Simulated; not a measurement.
**ZnSe (F-43m):V_Zn, thermodynamic levels from a 24-atom cell**

Charge states of V_Zn in ZnSe (F-43m), set against the band edges. Model: a cell of 24 host atoms with 1 Zn taken out.

Program: an electronic-structure code. Level of theory: place-levels on r2SCAN runs: charge-transition levels and formation energies with image-charge correction and potential alignment at the atomic sites; PAW set soft_1. Results are calculated unless marked as measured.

In doubt: warnings of the run leave room for a lower electronic state (in some of the runs), so energies may not be the lowest and differences between runs may mislead.

**1. The starting structure**

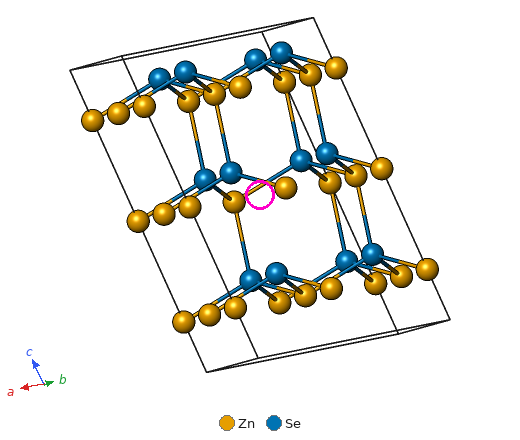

Start, viewed from a free direction; zinc orange, selenium blue. A ring marks the centre wherever it is empty. Bonds to atoms that aren't drawn are left out. Some periodic images of atoms are drawn too.

The cell holds 23 atoms: 11 Zn and 12 Se. Its edges and angles: a = 8.011 Å, b = 8.011 Å, c = 12.017 Å, α = 60.0°, β = 60.0°, γ = 60.0°. It derives from ZnSe (space group F-43m). Nearest the centre at fractional (0.500, 0.500, 0.667): Se23 at 2.45 Å, Se12 at 2.45 Å, Se18 at 2.45 Å, Se22 at 2.45 Å, Zn17 at 4.01 Å, Zn7 at 4.01 Å, Zn11 at 4.01 Å, Zn5 at 4.01 Å.

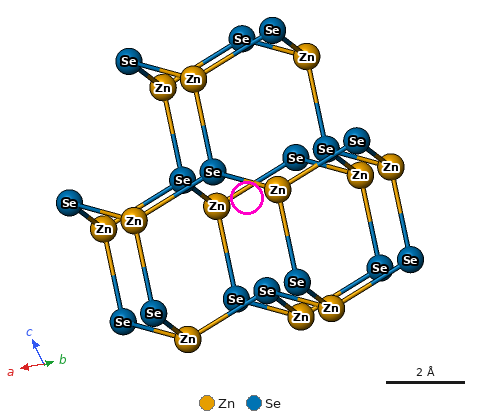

The atoms within 5 Å of the centre. A ring marks the centre wherever it is empty.

The host's dielectric constants go in as inputs: 7.48 for the electrons alone, 10.54 with the ions, computed on the host (DFPT, PBEsol, on the r2SCAN cell), and a cell off the functional's own equilibrium shifts the ionic part.

The cell's shortest repeat is 8.0 Å.

**2. The runs of each charge state**

A transition level is the Fermi level at which two charge states cost the same, so each charge needs its own total energy, at its own relaxed structure.

Random displacements of about 0.05 Å break the site symmetry at the start, so that the relaxation can reach a distorted minimum if there is one. Forces are taken on a 2×2×2 shifted mesh. The cell holds 2 electrons more than the neutral one, with a uniform background that keeps it neutral on the whole.

The sampling was tested on the host first: at the k-points planned (1x1x1 shifted 0.25 0.25 0.25) its energy lies 0.100 eV an atom from the dense-mesh value, so the final energies take a denser sampling.

One state's input; the others differ in charge, spin, start and seed, and in occupations where the table says so.

Contents of qm2.relax/input.yaml:

```yaml
crystal:
  lattice:
    - [0.0, 5.664885, 5.664885]
    - [5.664885, 0.0, 5.664885]
    - [8.4973275, 8.4973275, 0.0]
  atoms:
    - { symbol: Zn, position: [0.0, 0.0, 0.0] }
    - { symbol: Se, position: [0.125, 0.125, 0.08333333] }
    - { symbol: Zn, position: [0.0, 0.0, 0.33333333] }
    - { symbol: Se, position: [0.125, 0.125, 0.41666667] }
    - { symbol: Zn, position: [0.0, 0.0, 0.66666667] }
    - { symbol: Se, position: [0.125, 0.125, 0.75] }
    - { symbol: Zn, position: [0.0, 0.5, 0.0] }
    - { symbol: Se, position: [0.125, 0.625, 0.08333333] }
    - { symbol: Zn, position: [0.0, 0.5, 0.33333333] }
    - { symbol: Se, position: [0.125, 0.625, 0.41666667] }
    - { symbol: Zn, position: [0.0, 0.5, 0.66666667] }
    - { symbol: Se, position: [0.125, 0.625, 0.75] }
    - { symbol: Zn, position: [0.5, 0.0, 0.0] }
    - { symbol: Se, position: [0.625, 0.125, 0.08333333] }
    - { symbol: Zn, position: [0.5, 0.0, 0.33333333] }
    - { symbol: Se, position: [0.625, 0.125, 0.41666667] }
    - { symbol: Zn, position: [0.5, 0.0, 0.66666667] }
    - { symbol: Se, position: [0.625, 0.125, 0.75] }
    - { symbol: Zn, position: [0.5, 0.5, 0.0] }
    - { symbol: Se, position: [0.625, 0.625, 0.08333333] }
    - { symbol: Zn, position: [0.5, 0.5, 0.33333333] }
    - { symbol: Se, position: [0.625, 0.625, 0.41666667] }
    - { symbol: Se, position: [0.625, 0.625, 0.75] }
  host:
    repeats: [2, 2, 3]
    atoms:
      - { symbol: Zn, position: [0.0, 0.0, 0.0] }
      - { symbol: Se, position: [0.25, 0.25, 0.25] }
total_charge: -2
basis:
  ecutwfc: 500
  xc_grid: 2
hamiltonian:
  xc: r2scan
  pseudopotentials: { kind: paw, paw: { folder: soft_1 } }
kpoints:
  mp_grid: { grid: [2, 2, 2], shift: [0.5, 0.5, 0.5] }
scf:
  occupations: { method: fixed }
  max_iter: 80
output:
  forces: true
  charged_corrections:
    epsilon: 7.48
    static_epsilon: 10.54
    defect_position: [0.5, 0.5, 0.666667]
relax:
  f_tol: 0.02
  max_steps: 80
  random_displacement: { amplitude: 0.05, seed: 1666 }
checkpoint:
  write: "../qm2.relax.run"
  compress: false
  write_wavefunctions: true
  write_every: 100000
```

On the command line:

```bash
> dft run input.yaml --threads 4 --pin off --max-ram 7536MiB --backend cpu --events-out ev --progress --plain --runs-dir out
```

The run of this state that the levels use, under r2SCAN:

Contents of qm2.point/input.yaml:

```yaml
crystal:
  checkpoint: "../qm2.relax.run"
  host: checkpoint
total_charge: -2
basis:
  ecutwfc: 500
  xc_grid: 2
hamiltonian:
  xc: r2scan
  pseudopotentials: { kind: paw, paw: { folder: soft_1 } }
kpoints:
  mp_grid: { grid: [2, 2, 2], shift: [0.5, 0.5, 0.5] }
scf:
  occupations: { method: fixed }
  max_iter: 80
output:
  forces: true
  eigenvalues: true
  charged_corrections:
    epsilon: 7.48
    static_epsilon: 10.54
    defect_position: [0.5, 0.5, 0.666667]
  eigenstates: { localisation: true }
  populations: true
  band_densities: [{ bands: [v1, v1] }, { bands: [c1, c1] }]
  write_density: true
  write_potential: true
  volumetric_format: npy
  elf: true
checkpoint:
  read: "../qm2.relax.run"
  write: "../qm2.point.run"
  compress: false
  write_wavefunctions: false
  write_every: 100000
```

Relaxations under r2SCAN at a 2×2×2 shifted mesh; times on 4 threads of Arm Neoverse V1, shared host:

```csv
charge,moment (μB),occupations,outcome,steps,largest displacement against the far atoms (Å),time
−2,0,fixed,converged,6,0.17,3.1 min
−1,1,fixed,converged,5,0.09,8.5 min
0,0,fixed,converged,8,0.09,6 min
+1,1,fixed,converged,4,0.07,6.5 min
0,2,fixed,converged,5,0.07,7.8 min
```

Single points under r2SCAN at a 2×2×2 shifted mesh; times on 4 threads of Arm Neoverse V1, shared host:

```csv
charge,moment (μB),occupations,outcome,time
−2,0,fixed,converged,26 s
−1,1,fixed,converged,52 s
0,0,fixed,converged,33 s
+1,1,fixed,converged,52 s
0,2,fixed,converged,60 s
```

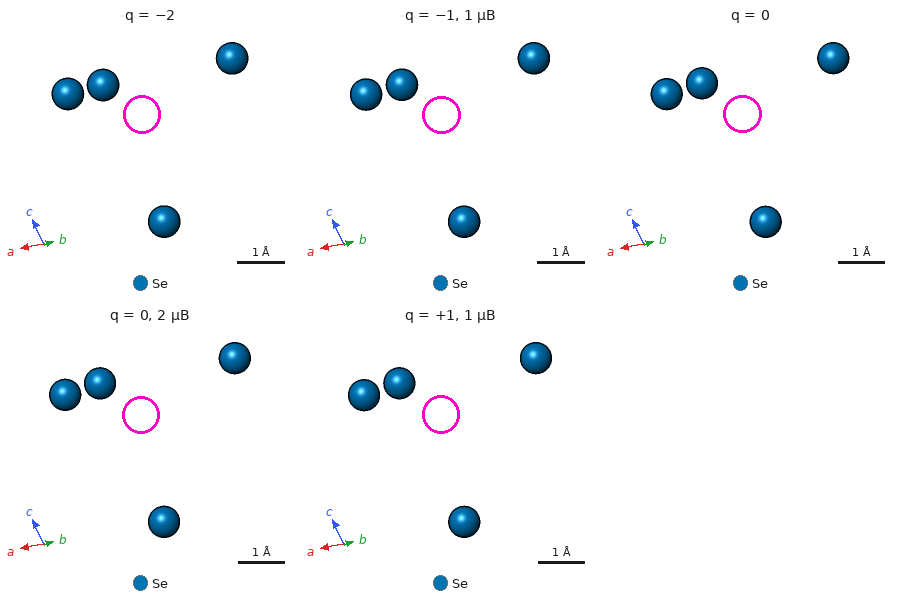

The structures near the centre after relaxation with r2SCAN, by charge. A ring marks the centre wherever it is empty. Bonds to atoms that aren't drawn are left out.

Distances (Å) from the ideal centre to the nearest atoms after relaxation with r2SCAN:

```csv
charge,moment (μB),1.,2.,3.,4.,5.,6.
−2,0,Se 2.30,Se 2.33,Se 2.34,Se 2.36,Zn 3.92,Zn 3.93
−1,1,Se 2.36,Se 2.38,Se 2.39,Se 2.39,Zn 3.93,Zn 3.95
0,0,Se 2.37,Se 2.40,Se 2.41,Se 2.42,Zn 3.95,Zn 3.95
0,2,Se 2.38,Se 2.42,Se 2.44,Se 2.49,Zn 3.95,Zn 3.95
+1,1,Se 2.39,Se 2.46,Se 2.46,Se 2.49,Zn 3.94,Zn 3.95
```

**3. place-levels, r2SCAN**

A charged cell interacts with its images and the background, and its potential has another zero than the host's. place-levels removes the first by a point-charge model, screened by the static dielectric constant since the ions have relaxed around the charge, and the second by comparing potentials at atoms far from the defect.

The host is a run of the defect-free crystal in the same cutoffs, grids and k-points, so that basis and sampling errors cancel in part in the differences. The host is run in a cell of 2 atoms on a matching mesh. Its band edges are searched through the zone by a band path, so the gap is smaller than, or equal to, that on the mesh. Chemical potentials are energies per atom of Zn (hcp), run with the same functional and cutoff.

Contents of levels.point.yaml:

```yaml
host:
  run: host.point.run
states: [qm2.point.run, qm1_M1.point.run, q0.point.run, qp1_M1.point.run, q0_M2.point.run]
geometry_from:
  qm2.point.run: qm2.relax.run
  qm1_M1.point.run: qm1_M1.relax.run
  q0.point.run: q0.relax.run
  qp1_M1.point.run: qp1_M1.relax.run
  q0_M2.point.run: q0_M2.relax.run
  host.point.run: host.relax.run
chemical_potentials:
  Zn:
    energy: -3325.676395
    dataset: "<sha256 of the dataset>"
epsilon: 7.48
static_epsilon: 10.54
vertical:
  - { from: qm2.point.run, to: qm2.point_neutral.run }
  - { from: qp1_M1.point.run, to: qp1_M1.point_neutral.run }
```

On the command line:

```bash
> dft place-levels levels.point.yaml -- --threads 4 --pin off --max-ram 7536MiB
```

Numbers of over 12 decimals in the logs are rounded to 6 here.

The program printed:

```text
[... repeated set-up lines and file paths are left out, and long positions are rounded to six places ...]
(+1/0) 0.020 eV beneath the valence edge (-0.346 eV without the band-filling correction), in the valence band
(0/-1) 0.148 eV above the valence edge, 1.719 eV under the conduction edge
(-1/-2) 0.543 eV above the valence edge, 1.323 eV under the conduction edge
formation energy of charge +1: +3.765 eV with the Fermi level at the valence edge
formation energy of charge 0: +3.745 eV with the Fermi level at the valence edge
formation energy of charge -1: +3.893 eV with the Fermi level at the valence edge
formation energy of charge -2: +4.436 eV with the Fermi level at the valence edge
vertical -2 to 0: no energy, since no alignment is typed
  the change from vertical[0].from (qm2.point.run) to vertical[0].to (qm2.point_neutral.run): by its potential at epsilon 7.48 it stands at 0.615 0.613 0.730, with an rms radius of about 3.3 Å (1.6 1.6 2.5 Å across the planes of the cell's vectors); [...]
vertical +1 to 0: no energy, since no alignment is typed
  the change from vertical[1].from (qp1_M1.point.run) to vertical[1].to (qp1_M1.point_neutral.run): by its spins about the atoms it stands at 0.632 0.628 0.750, with an rms radius of about 2.1 Å (1.5 1.4 0.0 Å across the planes of the cell's vectors); [...]
  edges by r2scan, gap 1.866 eV; the host is sampled to repeats of 16.02 Å
  the defect's cells are sampled to repeats of 16.02 Å, like sampling
  charge +1: -102342.7737 eV with its correction of -0.424 eV, at epsilon 10.54, aligned at sites: -0.6568 eV, mean over 19 atomic sites at or beyond 4.01 Å from the defect at [0.5000, 0.5000, 0.6667], with +0.000000 for the charge's moments and without [...]
  charge 0: +0.000 eV for its dipole among its images, +0.000 omitted
  charge -1: -102330.4883 eV with its correction of +0.695 eV, at epsilon 10.54, aligned at sites: -0.4617 eV, mean over 19 atomic sites at or beyond 4.01 Å from the defect at [0.5000, 0.5000, 0.6667], with -0.014228 for the charge's moments and without [...]
  charge -2: -102323.7033 eV with its correction of +1.664 eV, at epsilon 10.54, aligned at sites: -0.3662 eV, mean over 19 atomic sites at or beyond 4.01 Å from the defect at [0.5000, 0.5000, 0.6667], with +0.000000 for the charge's moments and without [...]
  charge 0: states[2] (q0.point.run) stands 0.094 eV higher, with a moment of 0.00 μB against 2.00
  of states[3] (qp1_M1.point.run): it parts from the run at its places by a charge that spreads by about 1.5 Å along one vector (1.1 Å or more is wide), by the spins about the atoms, where the cell does not tell a trapped carrier from a band state. [...]
  of states[4] (q0_M2.point.run): stability_check_not_made
  of states[1] (qm1_M1.point.run): how wide its charge is, is not read beside other atoms or cores, and a band state would take no correction. [...]
  of states[0] (qm2.point.run): it parts from the run at its places by a charge that spreads by about 2.5 Å along one vector (1.7 Å or more is wide), by its potential at epsilon 7.48, taken for that of held ions (one typed too small widens it), where the cell [...]
  of states[2] (q0.point.run): band_overlap_at_count; of the run under geometry_from: band_overlap_at_count
  of vertical[0].from (qm2.point.run): it parts from the run at its places by a charge that spreads by about 2.5 Å along one vector (1.7 Å or more is wide), by its potential at epsilon 7.48, taken for that of held ions (one typed too small widens it), where [...]
  of vertical[0].to (qm2.point_neutral.run): band_overlap_at_count
  of vertical[1].from (qp1_M1.point.run): band_overlap_at_count; stability_check_not_made; of the run under geometry_from: band_overlap_at_count; [...]
  of vertical[1].to (qp1_M1.point_neutral.run): band_overlap_at_count; minimisation_begun; unresolved_pair_at_count
```

Wall time 0.38 s (4 threads of Arm Neoverse V1, shared host).

Levels between the charges placed, in eV above the valence top:

```csv
,gap (eV),(+1/0),(0/−1),(−1/−2)
r2SCAN,1.87,-0.02,0.15,0.54
```

Corrections by state:

```csv
charge,moment (μB),image terms and alignment (eV),band filling (eV),ε used,"over the lowest of its charge, as the program ranks them, band filling apart (eV)"
+1,1.0,-0.424,-0.326,10.54,0.000
0,2.0,0.000,-,-,0.000
−1,1.0,0.695,-,10.54,0.000
−2,0.0,1.664,-,10.54,0.000
0,0.0,0.000,-,-,0.094
```

The charged structures listed were also run neutral, and place-levels reads from each pair, by the potential or the spins, how wide the charge is by which they differ; that can be the carrier of either run.

```csv
charge,rms radius (Å),spread where it is widest against the cell (Å),wide from (Å),reading
+1,2.1,1.47,1.13,wide
−2,3.3,2.52,1.70,wide
```

The neutral runs of these pairs need not share the spin of the lowest neutral state, and very wide values only mean spread over the cell.

From the program's caveats on the states, each cut to its opening words:

- charge +1 (1 μB): it parts from the run at its places by a charge that spreads by about 1.5 Å along one vector (1.1 Å or more is wide), by the spins about the atoms, where the [...]
- charge +1 (1 μB): a band-filling correction moves a carrier to the host's band edge, which changes its energy by -0.326 eV
- charge +1 (1 μB), −1 (1 μB), 0: filled levels lie above empty ones at the fixed electron count
- charge +1 (1 μB), 0 (2 μB), −1 (1 μB): flagged: stability check not made
- charge −1 (1 μB): how wide its charge is, is not read beside other atoms or cores, and a band state would take no correction
- charge −2: it parts from the run at its places by a charge that spreads by about 2.5 Å along one vector (1.7 Å or more is wide), by its potential at epsilon 7.48, taken [...]
- charge −2: its alignment with the host at atomic sites is doubtful: the mean over the far sites moves by +0.0868 eV from their farther parts to their nearer, more than [...]

The host's formation energy from the elements is -0.854 eV per atom; it sets how far the chemical potentials can move.

Limit set by the element alone; other compounds of these elements are not counted. Chemical potentials from the elements' reference states: Se 0.00 eV, Zn -1.71 eV. Formation energy by charge state (Se-rich; gap 1.87 eV):

```csv
charge,at valence top (eV),at conduction bottom (eV),correction included (eV)
+1,2.06,3.92,-0.75
0,2.04,2.04,0.00
−1,2.18,0.32,0.69
−2,2.73,-1.00,1.66
```

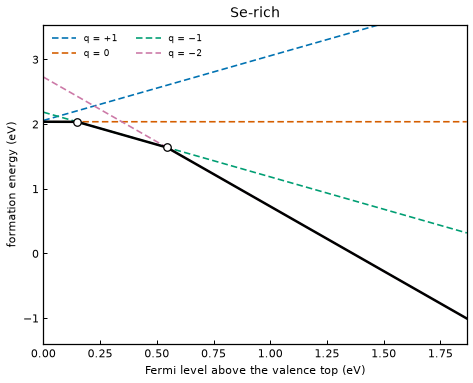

Formation energy against Fermi level; the thick line follows the lowest charge state and circles mark the transition levels.

Limit set by the element alone; other compounds of these elements are not counted. Chemical potentials from the elements' reference states: Zn 0.00 eV, Se -1.71 eV. Formation energies (Zn-rich), with the Fermi level at the valence top and at the conduction bottom (gap 1.87 eV):

```csv
charge,at valence top (eV),at conduction bottom (eV),correction included (eV)
+1,3.76,5.63,-0.75
0,3.75,3.75,0.00
−1,3.89,2.03,0.69
−2,4.44,0.70,1.66
```

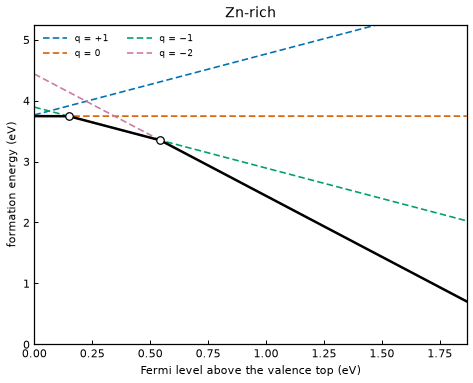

Formation energy against Fermi level; the thick line follows the lowest charge state and circles mark the transition levels.

The charge transition levels (eV, zero at the valence-band top of the host):

```csv
,conduction bottom,valence top
V_Zn,1.87,0.00
```

```csv
,level,energy (eV)
V_Zn,(+1/0),-0.02
V_Zn,(0/−1),0.15
V_Zn,(−1/−2),0.54
```

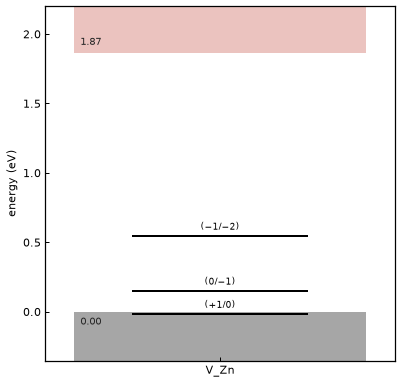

Charge transition levels. Shaded: valence and conduction bands.

**4. What came out**

```
gap of the host                                                          : 1.87 eV (r2SCAN)
level (plus 1/0)                                                         : 0.02 eV below the valence top (-0.35 eV above the valence top without the band-filling term)
level (0/minus 1)                                                        : 0.15 eV above the valence top
level (minus 1/minus 2)                                                  : 0.54 eV above the valence top
lowest of the charges placed, just above the valence top (0.02 eV)       : 0
lowest of the charges placed, just below the conduction bottom (0.02 eV) : −2
lowest formation energy at mid-gap of the charges run, Se-rich           : 0.86 eV
lowest formation energy at mid-gap of the charges run, Zn-rich           : 2.57 eV
```

What this shows: Of the charges placed (−2, −1, 0 and +1), the lowest changes at 0.15 eV (0/−1) and 0.54 eV (−1/−2) above the valence top, in a gap of 1.87 eV. (0/−1) and (−1/−2) lie nearer to a band edge than the share of the finite-size correction in them (0.69 and 0.97 eV), and that correction holds for a localised charge alone. (0/−1) lies 0.15 eV from a band edge, less than the doubt on such levels. Charges below −2 were not placed, so these runs say nothing of levels that involve them. States placed: +1 at 1 μB; 0 at 2 μB and 0 μB; −1 at 1 μB; −2 at 0 μB. Other spin states or structures, where not listed, weren't placed. The program finds carriers beyond a band edge of the host and adds a band-filling term at charge +1 (-0.33 eV); steps to such a charge show no bound level, and a defect level inside a band would be read the same way. Corrections reach 1.7 eV, so the cell is small for these charges and their levels are rough. The program doubts the alignment of potentials for at least one state, a sign that the cell is small. Limits: the images are only 8.0 Å apart; r2SCAN makes the gap too small and tends to spread out bound carriers.

[Logs are printed without paths, hosts, clocks, repeated set-up lines and the standing remarks that a program may print on its own settings, such as how far it seeks lower states.]

[Hosts, paths, dates, database ids (printed as entryN), source tags and the programs' standing remarks are cut or masked in the printed files.]

[Where a table of states has a column of steps, it counts the stored structures, which are thinned; the runs took as many ionic steps or more.]

[A defect's name tells the site on which it was built; relaxed atoms can leave that site.]

[For some hosts the program warned that the k-mesh of the response run may be too coarse for force constants and the static dielectric constant; such warnings are not shown here.]
